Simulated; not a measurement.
# F_i in KAsF₆ by LDA and PBEsol

An F interstitial, placed in a void with 4 neighbours (F_i) in KAsF₆ (R3̄), in a supercell of 64 atoms, run with LDA and with PBEsol, both on PBEsol geometries, the first with 1 × 1 × 1 k-points, the second with 2 × 2 × 2 k-points. Chemical potentials are those of the pure elements in each functional. For F this is the F-rich limit, where the defect costs the least; other conditions shift all charge states alike. Each panel has its own valence edge at zero. The table lists the levels that lie inside the gap in both.

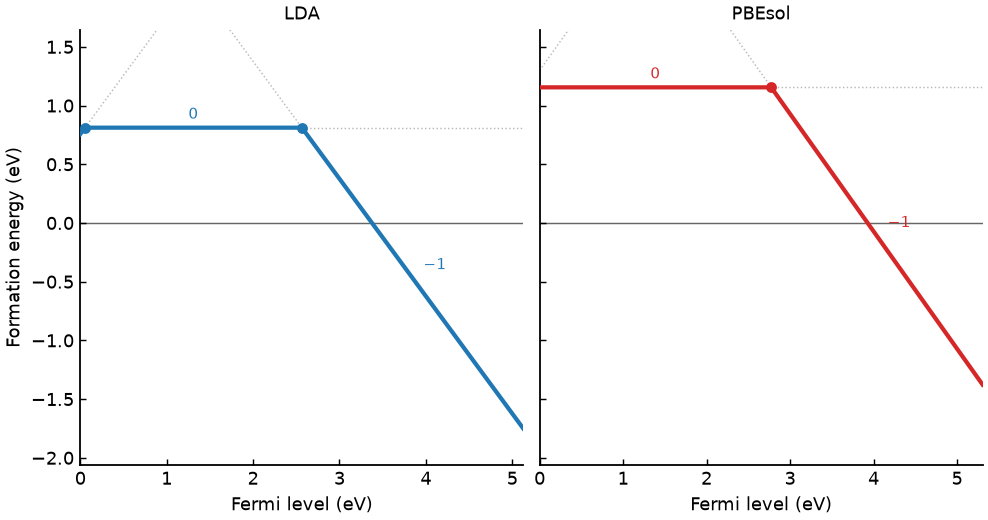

| level above the valence edge (eV) | LDA | PBEsol |
| --- | --- | --- |
| ε(0/−1) | 2.56 | 2.77 |
| gap | 5.13 | 5.31 |

The gap opens from 5.13 eV in LDA to 5.31 eV in PBEsol. Through the gap the lowest state goes +1 → 0 → −1 in LDA and 0 → −1 in PBEsol. ε(0/−1) moves up by 0.21 eV, counted from each one's valence edge. Under these conditions the neutral defect costs 0.81 eV in LDA and 1.16 eV in PBEsol. The k-points differ too, so differences of a tenth of an eV needn't come from the functional. Charge states from +1 to −1 were run. Only this site was run; in some charge states another one may be lower. Levels within about 0.2 eV of a band edge can't be told from shallow ones in a cell of 64 atoms. Where a line runs below zero the crystal would take up the defect until the Fermi level has moved. Dotted lines continue the other charge states. The host's structure is taken as given; whether KAsF₆ has it at room conditions isn't tested.

Values given without a source come from calculations.

Measured cost of this study's runs, whether or not they are used above, all on 4 threads of Arm Neoverse V1, shared host:

| run | level | formula | atoms | charge | k-mesh | cutoff | runs | wall time |
| --- | --- | --- | --- | --- | --- | --- | --- | --- |
| relaxation of atoms | PBEsol | K8As8F49 | 65 | -1 to +1 | 1×1×1 | 420 eV | 2 | 5.5 to 6 min each |
| relaxation of atoms | PBEsol, spin-polarised | K8As8F49 | 65 | 0 to +1 | 1×1×1 | 420 eV | 2 | 11 to 17 min each |
| relaxation of atoms and bands | PBEsol | KAsF6 | 8 | 0 | 2×2×2 | 420 eV | 1 | 4.2 s |
| SCF, from a saved state | PBEsol | K8As8F49 | 65 | -1 to +1 | 2×2×2 | 420 eV | 2 | 1.7 to 1.9 min each |
| SCF, from a saved state | PBEsol, spin-polarised | K8As8F49 | 65 | 0 | 2×2×2 | 420 eV | 3 | 4.4 to 5 min each |
| SCF and fields at the nuclei, from a saved state | PBEsol, spin-polarised | K8As8F49 | 65 | 0 to +1 | 2×2×2 | 420 eV | 2 | 3.1 to 3.7 min each |
| SCF and bands | PBEsol | KAsF6 | 8 | 0 | 4×4×4 | 420 eV | 1 | 4.5 s |
| place-levels (post-processing) | PBEsol | K8As8F49 | 65 | 0 | – | – | 1 | 0.5 s |
| SCF | LDA | K8As8F49 | 65 | -1 to +1 | 1×1×1 | 420 eV | 2 | 27 to 28 s each |
| SCF | LDA, spin-polarised | K8As8F49 | 65 | 0 to +1 | 1×1×1 | 420 eV | 2 | 72 to 76 s each |
| SCF and bands | LDA | KAsF6 | 8 | 0 | 2×2×2 | 420 eV | 1 | 3.9 s |
| place-levels (post-processing) | LDA | K8As8F49 | 65 | 0 | – | – | 1 | 0.26 s |

Each time is that of one step. Some steps read the files of earlier runs, which need not all be listed here.
